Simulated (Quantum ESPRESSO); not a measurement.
# Li: projected density of states

Lithium (Li), cubic, space group Im3̄m (No. 229); a = 3.509 Å. Computed with PBEsol in Quantum ESPRESSO (a plane-wave cutoff of 544 eV and 16 × 16 × 16 k-points). The curves are smoothed (Gaussian, σ = 0.17 eV). Zero is the Fermi level.

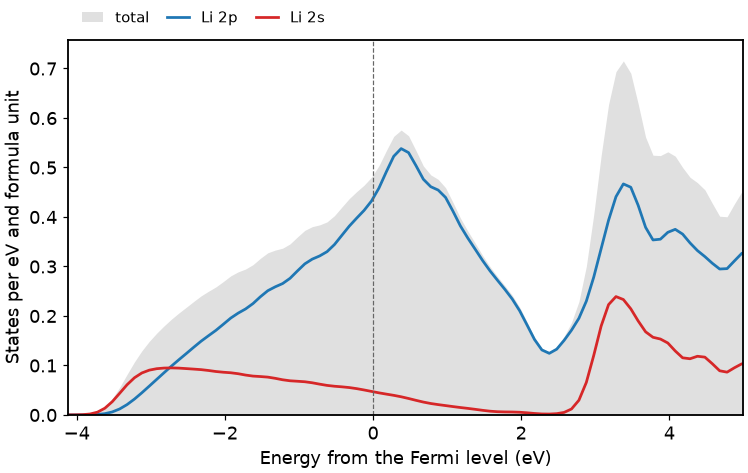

At the Fermi level the density of states is 0.50 states per eV and formula unit, mostly Li 2p (90 %). From the Fermi level filled states run without a break down to −3.5 eV; the lowest 1 eV of this range is a mix of Li 2s (57 %) and Li 2p (43 %).

Measured cost of this study's runs, whether or not they are used above (PBEsol, Li, 1 atom, k-mesh 16×16×16, cutoff 544.2 eV), all on 4 MPI ranks of Arm Neoverse V1, shared host:

| program | run | wall time |
| --- | --- | --- |
| Quantum ESPRESSO's pw.x | SCF | 4.6 s |
| Quantum ESPRESSO's projwfc.x | projections | 0.88 s |

Each time is that of one step. Some steps read the files of earlier runs, which need not all be listed here.

[This study's Quantum ESPRESSO runs used version 7.5.]
